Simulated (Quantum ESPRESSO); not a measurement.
# The (110) face of bcc Rb (4-atom slab): surface electronic structure, part 3 of 9

How far below the vacuum do the levels of the (110) face of bcc Rb (4-atom slab) lie, and where along the normal do they sit?

Quantum ESPRESSO 7.5; DFT, PBEsol, plane waves, ultrasoft GBRV pseudopotentials, scalar-relativistic (the session's first sound run).

So far. Step 2 (The crystal that the slab is cut from: self-consistent …): The run ends at a pressure of -0.05 GPa.

The database entry behind the starting cell lists a temperature near 78 K, so it need not match the best structure at ambient conditions.

## Step 4: Projected DOS and spectra

projwfc.x splits the states by atom and shell, which the spectra need, since each shell has its own cross section.

The input, projwfc.in:

```
&projwfc
  prefix = 'pes'
  outdir = './tmp'
  filpdos = 'pes'
  ngauss = 0
  degauss = 0.00735
  DeltaE = 0.05
  Emin = -27.94
  Emax = 14.06
/
```

Run with:

```console
> OMP_NUM_THREADS=1 mpirun -n 8 projwfc.x -nk 8 -in projwfc.in > projwfc.out
```

What it wrote:

```text
[banner, memory and clock lines left out]
Program PROJWFC v.7.5 starts

          URL

     ./tmp/pes.save/

     IMPORTANT: XC functional enforced from input :
     Exchange-correlation= PBESOL
                           (   1   4  10   8   0   0   0)
     Any further DFT definition will be discarded
     Please, verify this is what you really want

     G-vector sticks info

     negative rho (up, down):  6.837E-02 0.000E+00

     Gaussian broadening (read from input): ngauss,degauss=   0    0.007350

     Calling projwave ....

  Problem Sizes
  natomwfc =           10
  nbnd     =           17
  nkstot   =           72
  npwx     =         2556
  nkb      =           18

     Atomic states used for projection
     (read from pseudopotential files):

     state #   1: atom   1 (Rb ), wfc  1 (l=0 m= 1)
     state #   2: atom   1 (Rb ), wfc  2 (l=1 m= 1)
     state #   3: atom   1 (Rb ), wfc  2 (l=1 m= 2)
     state #   4: atom   1 (Rb ), wfc  2 (l=1 m= 3)
     state #   5: atom   1 (Rb ), wfc  3 (l=0 m= 1)
     state #   6: atom   1 (Rb ), wfc  4 (l=2 m= 1)
     state #   7: atom   1 (Rb ), wfc  4 (l=2 m= 2)
     state #   8: atom   1 (Rb ), wfc  4 (l=2 m= 3)
     state #   9: atom   1 (Rb ), wfc  4 (l=2 m= 4)
     state #  10: atom   1 (Rb ), wfc  4 (l=2 m= 5)

 k =   0.0000000000  0.0000000000  0.0000000000
==== e(   1) =   -26.77614 eV ====
     psi = 0.986*[#   1]+0.014*[#   5]
    |psi|^2 = 1.000
==== e(   2) =   -10.81762 eV ====
     psi = 0.333*[#   2]+0.333*[#   3]+0.333*[#   4]
    |psi|^2 = 1.000
==== e(   3) =   -10.81762 eV ====
     psi = 0.333*[#   2]+0.333*[#   3]+0.333*[#   4]
    |psi|^2 = 1.000
==== e(   4) =   -10.81762 eV ====
     psi = 0.333*[#   2]+0.333*[#   3]+0.333*[#   4]
    |psi|^2 = 1.000
==== e(   5) =     0.04582 eV ====
     psi = 0.985*[#   5]+0.014*[#   1]
    |psi|^2 = 0.999
==== e(   6) =     5.77843 eV ====
     psi = 0.329*[#   7]+0.329*[#   8]+0.329*[#  10]
    |psi|^2 = 0.987
==== e(   7) =     5.77843 eV ====
     psi = 0.329*[#   7]+0.329*[#   8]+0.329*[#  10]
    |psi|^2 = 0.987
==== e(   8) =     5.77843 eV ====
     psi = 0.329*[#   7]+0.329*[#   8]+0.329*[#  10]
    |psi|^2 = 0.987
==== e(   9) =     6.74763 eV ====
     psi = 0.460*[#   6]+0.460*[#   9]
    |psi|^2 = 0.920
==== e(  10) =     6.74763 eV ====
     psi = 0.460*[#   6]+0.460*[#   9]
    |psi|^2 = 0.920
==== e(  11) =     8.84351 eV ====

    |psi|^2 = 0.000
==== e(  12) =     8.84351 eV ====

    |psi|^2 = 0.000
==== e(  13) =     8.84351 eV ====

    |psi|^2 = 0.000
==== e(  14) =    11.62223 eV ====

    |psi|^2 = 0.000
==== e(  15) =    11.62223 eV ====

    |psi|^2 = 0.000
==== e(  16) =    11.62223 eV ====

    |psi|^2 = 0.000
[...]
psi = 0.032*[#   6]+0.032*[#   9]
[...]
k =   0.0721687836  0.0721687836  0.0000000000
[...]
psi = 0.987*[#   1]+0.013*[#   5]
[...]
psi = 0.332*[#   2]+0.332*[#   3]+0.332*[#   4]+0.002*[#   5]
[...]
psi = 0.333*[#   2]+0.333*[#   3]+0.333*[#   4]
[...]
psi = 0.333*[#   2]+0.333*[#   3]+0.333*[#   4]
[...]
psi = 0.983*[#   5]+0.013*[#   1]
[...]
psi = 0.316*[#   7]+0.316*[#   8]+0.316*[#  10]+0.017*[#   6]+0.017*[#   9]

[...]
psi = 0.329*[#   7]+0.329*[#   8]+0.329*[#  10]
[...]
psi = 0.327*[#   7]+0.327*[#   8]+0.327*[#  10]
[...]
psi = 0.438*[#   6]+0.438*[#   9]+0.012*[#   7]+0.012*[#   8]+0.012*[#  10]

[...]
psi = 0.455*[#   6]+0.455*[#   9]
[...]
psi = 0.007*[#   6]+0.007*[#   9]
[...]
psi = 0.011*[#   6]+0.011*[#   9]
[...]
psi = 0.002*[#   6]+0.002*[#   9]
[...]
psi = 0.008*[#   6]+0.008*[#   9]
[...]
psi = 0.024*[#   6]+0.024*[#   9]
[...]
k =   0.1443375673  0.1443375673  0.0000000000
[...]
psi = 0.988*[#   1]+0.009*[#   5]
[...]
psi = 0.329*[#   2]+0.329*[#   3]+0.329*[#   4]+0.008*[#   5]+0.002*[#   7]
          +0.002*[#   8]+0.002*[#  10]
[...]
psi = 0.332*[#   2]+0.332*[#   3]+0.332*[#   4]+0.002*[#   7]+0.002*[#   8]
          +0.002*[#  10]
[...]
psi = 0.333*[#   2]+0.333*[#   3]+0.333*[#   4]
[...]
psi = 0.972*[#   5]+0.009*[#   1]+0.002*[#   7]+0.002*[#   8]+0.002*[#  10]
          +0.002*[#   2]+0.002*[#   3]+0.002*[#   4]+0.001*[#   6]+0.001*[#   9]

[...]
psi = 0.254*[#   7]+0.254*[#   8]+0.254*[#  10]+0.102*[#   6]+0.102*[#   9]
          +0.009*[#   5]+0.002*[#   1]+0.002*[#   2]+0.002*[#   3]+0.002*[#   4]

[...]
psi = 0.330*[#   7]+0.330*[#   8]+0.330*[#  10]
[...]
psi = 0.320*[#   7]+0.320*[#   8]+0.320*[#  10]+0.002*[#   2]+0.002*[#   3]
          +0.002*[#   4]
[...]
psi = 0.359*[#   6]+0.359*[#   9]+0.069*[#   7]+0.069*[#   8]+0.069*[#  10]

[...]
psi = 0.445*[#   6]+0.445*[#   9]
[...]
psi = 0.025*[#   6]+0.025*[#   9]
[...]
psi = 0.015*[#   6]+0.015*[#   9]+0.001*[#   7]+0.001*[#   8]+0.001*[#  10]

[...]
k =   0.2165063509  0.2165063509  0.0000000000
[...]
psi = 0.985*[#   1]+0.004*[#   7]+0.004*[#   8]+0.004*[#  10]+0.003*[#   5]

[...]
psi = 0.326*[#   2]+0.326*[#   3]+0.326*[#   4]+0.014*[#   5]+0.002*[#   7]
          +0.002*[#   8]+0.002*[#  10]
[...]
psi = 0.331*[#   2]+0.331*[#   3]+0.331*[#   4]+0.002*[#   7]+0.002*[#   8]
          +0.002*[#  10]
[...]
psi = 0.333*[#   2]+0.333*[#   3]+0.333*[#   4]
[...]
psi = 0.937*[#   5]+0.010*[#   7]+0.010*[#   8]+0.010*[#  10]+0.006*[#   1]
          +0.005*[#   6]+0.005*[#   9]+0.003*[#   2]+0.003*[#   3]+0.003*[#   4]

[...]
psi = 0.216*[#   7]+0.216*[#   8]+0.216*[#  10]+0.138*[#   6]+0.138*[#   9]
          +0.036*[#   5]+0.007*[#   1]+0.003*[#   2]+0.003*[#   3]+0.003*[#   4]

[...]
psi = 0.331*[#   7]+0.331*[#   8]+0.331*[#  10]
[...]
psi = 0.306*[#   7]+0.306*[#   8]+0.306*[#  10]+0.002*[#   2]+0.002*[#   3]
          +0.002*[#   4]
[...]
psi = 0.328*[#   6]+0.328*[#   9]+0.091*[#   7]+0.091*[#   8]+0.091*[#  10]
          +0.002*[#   1]
[...]
psi = 0.013*[#   5]+0.001*[#   7]+0.001*[#   8]+0.001*[#  10]
[...]
+0.009*[#  10]+0.004*[#   6]+0.004*[#   9]
[...]
+0.009*[#  10]+0.004*[#   6]+0.004*[#   9]
[...]
+0.011*[#   2]+0.011*[#   3]+0.011*[#   4]
[...]
psi = 0.016*[#   5]
[...]
psi = 0.027*[#   5]+0.001*[#   7]+0.001*[#   8]+0.001*[#  10]
[...]
psi = 0.007*[#   7]+0.007*[#   8]+0.007*[#  10]+0.004*[#   5]
[...]
psi = 0.328*[#   2]+0.328*[#   3]+0.328*[#   4]+0.014*[#   5]
[...]
psi = 0.973*[#   1]+0.009*[#   7]+0.009*[#   8]+0.009*[#  10]
[...]
+0.008*[#   2]+0.008*[#   3]+0.008*[#   4]+0.002*[#   1]
[...]
+0.008*[#   5]+0.005*[#   2]+0.005*[#   3]+0.005*[#   4]
[...]
+0.004*[#   5]+0.002*[#   2]+0.002*[#   3]+0.002*[#   4]
[...]
psi = 0.007*[#   5]
[...]
+0.002*[#   8]+0.002*[#  10]+0.002*[#   6]+0.002*[#   9]
[...]
+0.002*[#   9]+0.002*[#   7]+0.002*[#   8]+0.002*[#  10]
[...]
+0.004*[#   9]+0.001*[#   7]+0.001*[#   8]+0.001*[#  10]
[...]
+0.002*[#   1]+0.002*[#   2]+0.002*[#   3]+0.002*[#   4]
[...]
+0.004*[#   9]+0.001*[#   7]+0.001*[#   8]+0.001*[#  10]
[...]
+0.008*[#   1]+0.002*[#   2]+0.002*[#   3]+0.002*[#   4]
[...]
+0.002*[#   7]+0.002*[#   8]+0.002*[#  10]+0.001*[#   5]
[...]
psi = 0.332*[#   2]+0.332*[#   3]+0.332*[#   4]
[...]
+0.005*[#   1]+0.005*[#   2]+0.005*[#   3]+0.005*[#   4]
[...]
+0.015*[#   5]+0.002*[#   2]+0.002*[#   3]+0.002*[#   4]
[...]
k =  -0.7216878365 -0.2165063509 -0.3608439182
[...]
+0.003*[#   7]+0.003*[#   8]+0.003*[#  10]+0.003*[#   5]
[...]
psi = 0.332*[#   2]+0.332*[#   3]+0.332*[#   4]
[...]
psi = 0.003*[#   5]+0.003*[#   7]+0.003*[#   8]+0.003*[#  10]
[...]
k =  -0.7216878365 -0.2886751346 -0.2886751346
[...]
psi = 0.332*[#   2]+0.332*[#   3]+0.332*[#   4]
[...]
+0.135*[#   9]+0.006*[#   1]+0.004*[#   2]+0.004*[#   3]+0.004*[#   4]

[...]
+0.078*[#   5]+0.004*[#   2]+0.004*[#   3]+0.004*[#   4]+0.001*[#   1]

[...]
psi = 0.009*[#   5]
[...]
k =  -0.6495190528 -0.2165063509 -0.2886751346
[...]
+0.006*[#   7]+0.006*[#   8]+0.006*[#  10]
[...]
+0.007*[#  10]+0.004*[#   6]+0.004*[#   9]
[...]
psi = 0.333*[#   2]+0.333*[#   3]+0.333*[#   4]+0.001*[#   5]
[...]
+0.124*[#  10]+0.007*[#   2]+0.007*[#   3]+0.007*[#   4]+0.002*[#   1]

[...]
+0.009*[#   2]+0.009*[#   3]+0.009*[#   4]
[...]
+0.064*[#   9]+0.004*[#   1]+0.002*[#   2]+0.002*[#   3]+0.002*[#   4]

[...]
+0.097*[#  10]+0.010*[#   1]
[...]
+0.082*[#   9]+0.009*[#   1]
[...]
+0.005*[#   9]+0.002*[#   1]
[...]
psi = 0.025*[#   7]+0.025*[#   8]+0.025*[#  10]
[...]
psi = 0.018*[#   5]+0.001*[#   7]+0.001*[#   8]+0.001*[#  10]
[...]
k =   0.2886751346  0.2886751346  0.2886751346
[...]
+0.003*[#   8]+0.003*[#  10]
[...]
+0.005*[#   2]+0.005*[#   3]+0.005*[#   4]
[...]
+0.007*[#   2]+0.007*[#   3]+0.007*[#   4]
[...]
+0.007*[#   2]+0.007*[#   3]+0.007*[#   4]
[...]
psi = 0.104*[#   5]+0.002*[#   7]+0.002*[#   8]+0.002*[#  10]
[...]
psi = 0.004*[#   6]+0.004*[#   9]
[...]
psi = 0.004*[#   6]+0.004*[#   9]
[...]
k =   0.3608439182  0.3608439182  0.2886751346
[...]
+0.009*[#  10]+0.001*[#   5]
[...]
+0.007*[#   3]+0.007*[#   4]+0.006*[#   6]+0.006*[#   9]+0.005*[#   1]

[...]
+0.009*[#   2]+0.009*[#   3]+0.009*[#   4]+0.005*[#   5]
[...]
+0.008*[#   2]+0.008*[#   3]+0.008*[#   4]
[...]
+0.017*[#   9]+0.006*[#   1]
[...]
+0.001*[#   2]+0.001*[#   3]+0.001*[#   4]+0.001*[#   6]+0.001*[#   9]

[...]
psi = 0.007*[#   6]+0.007*[#   9]
[...]
psi = 0.003*[#   5]
[...]
k =   0.4330127019  0.4330127019  0.2886751346
[...]
+0.008*[#  10]+0.001*[#   6]+0.001*[#   9]
[...]
+0.043*[#   9]+0.007*[#   2]+0.007*[#   3]+0.007*[#   4]+0.004*[#   1]

[...]
+0.008*[#   4]
[...]
+0.032*[#   9]+0.006*[#   1]+0.002*[#   2]+0.002*[#   3]+0.002*[#   4]

[...]
+0.009*[#   5]+0.001*[#   1]
[...]
psi = 0.477*[#   6]+0.477*[#   9]
[...]
psi = 0.029*[#   7]+0.029*[#   8]+0.029*[#  10]
[...]
psi = 0.035*[#   5]+0.007*[#   7]+0.007*[#   8]+0.007*[#  10]
[...]
psi = 0.002*[#   7]+0.002*[#   8]+0.002*[#  10]
[...]
psi = 0.002*[#   6]+0.002*[#   9]
[...]
+0.003*[#  10]
[...]
k =   0.0000000000  0.0000000000  0.2886751346
[...]
psi = 0.993*[#   1]+0.004*[#   5]+0.001*[#   6]+0.001*[#   9]
[...]
psi = 0.329*[#   2]+0.329*[#   3]+0.329*[#   4]+0.012*[#   5]
[...]
+0.004*[#  10]
[...]
psi = 0.330*[#   2]+0.330*[#   3]+0.330*[#   4]+0.004*[#   7]+0.004*[#   8]
          +0.004*[#  10]
[...]
psi = 0.927*[#   5]+0.026*[#   6]+0.026*[#   9]+0.006*[#   1]+0.004*[#   2]
          +0.004*[#   3]+0.004*[#   4]
[...]
psi = 0.479*[#   6]+0.479*[#   9]
[...]
psi = 0.323*[#   7]+0.323*[#   8]+0.323*[#  10]+0.003*[#   2]+0.003*[#   3]
          +0.003*[#   4]
[...]
psi = 0.323*[#   7]+0.323*[#   8]+0.323*[#  10]+0.003*[#   2]+0.003*[#   3]
          +0.003*[#   4]
[...]
psi = 0.319*[#   7]+0.319*[#   8]+0.319*[#  10]
[...]
psi = 0.435*[#   6]+0.435*[#   9]+0.048*[#   5]+0.001*[#   1]
[...]
psi = 0.009*[#   6]+0.009*[#   9]+0.005*[#   5]
[...]
|psi|^2 = 0.002
==== e(  14) =    10.58104 eV ====
     psi = 0.012*[#   6]+0.012*[#   9]
    |psi|^2 = 0.024
==== e(  15) =    10.85870 eV ====

    |psi|^2 = 0.000
==== e(  16) =    10.85870 eV ====

    |psi|^2 = 0.000
==== e(  17) =    13.35720 eV ====
     psi = 0.004*[#   6]+0.004*[#   9]
    |psi|^2 = 0.008

 k =   0.4330127019  0.3608439182  0.3608439182
==== e(   1) =   -26.77097 eV ====
     psi = 0.993*[#   1]+0.002*[#   5]+0.002*[#   7]+0.002*[#   8]+0.002*[#  10]

    |psi|^2 = 1.000
==== e(   2) =   -10.88916 eV ====
     psi = 0.321*[#   2]+0.321*[#   3]+0.321*[#   4]+0.012*[#   7]+0.012*[#   8]
          +0.012*[#  10]
    |psi|^2 = 1.000
==== e(   3) =   -10.86945 eV ====
     psi = 0.322*[#   2]+0.322*[#   3]+0.322*[#   4]+0.011*[#   7]+0.011*[#   8]
          +0.011*[#  10]
    |psi|^2 = 1.000
==== e(   4) =   -10.85092 eV ====
     psi = 0.324*[#   2]+0.324*[#   3]+0.324*[#   4]+0.009*[#   7]+0.009*[#   8]
```

It took 1.2 s on 8 MPI ranks of Arm Neoverse N1, shared host.

This step gave:

```yaml
zero_of_energy: Fermi level
share_of_occupied_states_in_no_projected_shell: 0.0027 of the occupied states in the window
dos_at_the_fermi_level: 1.041 states/eV/cell
```

The DOS has structure finer than the step of the table below, so its rows give means over 2.5 eV, whole bins alone (the curve runs from -29.1 to 9.99 eV). Peaks (eV: height): total -28.81: 10.2, -12.91: 29, 5.19: 4.3, 6.29: 4.55; Rb 4p -12.91: 28.6; Rb 5s -1.01: 0.524, -0.51: 0.560, -0.11: 0.523, 6.39: 0.539; Rb 4d 1.29: 1.79, 2.59: 2.06, 4.29: 2.31, 5.19: 3.02; Rb 5p* 6.29: 2.44, 7.09: 3.43, 9.19: 3.71, 9.89: 2.84.

* holds the states left over by the projection beside any projected weight of its own. The DOS by E, zero at the Fermi level; means over each step; values in states/eV/cell:

```tsv
E (eV)	total	Rb 4p	Rb 5s	Rb 4d	Rb 5p*	Rb 4s
-27.5	0.176	0	7.7e-4	0.00344	0	0.172
-25.0	0	0	0	0	0	0
-22.5	0	0	0	0	0	0
-20.0	0	0	0	0	0	0
-17.5	0	0	0	0	0	0
-15.0	0	0	0	0	0	0
-12.5	2.40	2.36	0.00518	0.0296	0	0
-10.0	0	0	0	0	0	0
-7.5	0	0	0	0	0	0
-5.0	0	0	0	0	0	0
-2.5	0.0797	0	0.0767	0.00211	8.8e-4	0
0.0	0.938	0	0.335	0.522	0.0808	0
2.5	1.72	0	0.0983	1.49	0.132	0
5.0	2.46	0	0.208	1.52	0.733	0
7.5	2.26	0	0.0708	0.292	1.90	0
```

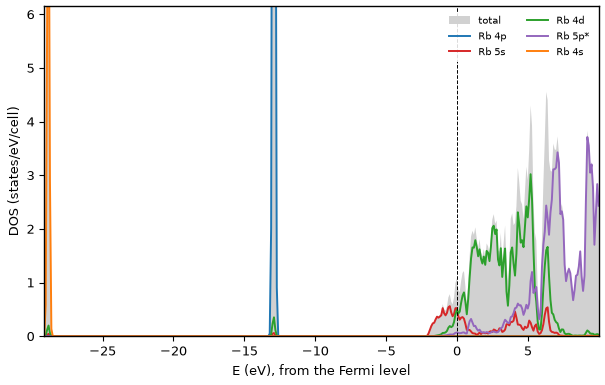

DOS, plotted against E. The peaks of deep states run off the scale.

Maxima picked by a test of local sharpness, so broad peaks and shoulders can be missing; peaks within 0.45 eV of a curve's cut are left out. Valence peaks, by row:

```tsv
photon energy (eV)	binding energy (eV)	height (% of the maximum within 13 eV)	main shell	its share (%)
21.2	0.4828	62.04	Rb 4d	67.51
21.2	0.08284	100	Rb 4d	80.54
150	12.93	100	Rb 4p	99.79
1487	12.93	100	Rb 4p	99.92
5415	12.93	100	Rb 4p	99.85
```

The spectra weight each projected shell by its atomic cross section (Dirac–Hartree–Slater) and angular factor, for linear light with the analyser at 10° from the polarisation. Broadening, on top of any smearing of the DOS itself: a Gaussian of 0.1 eV and a Lorentzian of 0.05 eV plus 0.05 times the binding energy (full widths), Fermi edge at 300 K. Curves are cut 10 eV under the photon energy, above any shell that the free atom's threshold puts out of reach, or at the lower edge of the window: 11.2 eV at 21.2 eV, 29.1 eV at 150 eV, 29.1 eV at 1486.7 eV and 29.1 eV at 5414.7 eV. Dipole terms alone, which is rough above 3 keV; no background, satellites or final-state effects.

Share of each shell in the spectrum's area (%), by photon energy:

```tsv
shell	21.2 eV	150 eV	1486.7 eV	5414.7 eV
Rb 4s	0.0	34.0	22.0	38.5
Rb 5s	33.3	1.4	0.7	1.3
Rb 4p	0.0	64.4	77.2	60.2
Rb 5p*	3.9	0.0	0.0	0.0
Rb 4d	62.8	0.2	0.1	0.0
```

Cross sections used, in Mb an electron:

```tsv
shell	21.2 eV	150 eV	1486.7 eV	5414.7 eV
Rb 4s	-	0.059	0.0017	1.3e-4
Rb 5s	0.019	0.0038	9.0e-5	7.0e-6
Rb 4p	-	0.038	0.0014	5.6e-5
Rb 5p*	0.049	0.0012	3.9e-5	1.6e-6
Rb 4d	0.22	0.0029	2.2e-5	2.3e-7
```

At the Fermi level the DOS is 1.04 states/eV a cell, and on the broadened curves Rb 5s holds 48 % of the total there.

(Continued in part 4 of 9.)

[Logs are printed without paths, hosts, clocks, repeated set-up lines and the standing remarks that a program may print on its own settings, such as how far it seeks lower states.]

[Hosts, paths, dates, database ids (printed as entryN), source tags and the programs' standing remarks are cut or masked in the printed files.]

[Maps of the electrostatic potential energy from the unnamed code leave out the sawtooth potential of an applied field or a dipole correction, so their vacuum need not be flat; work functions include it.]
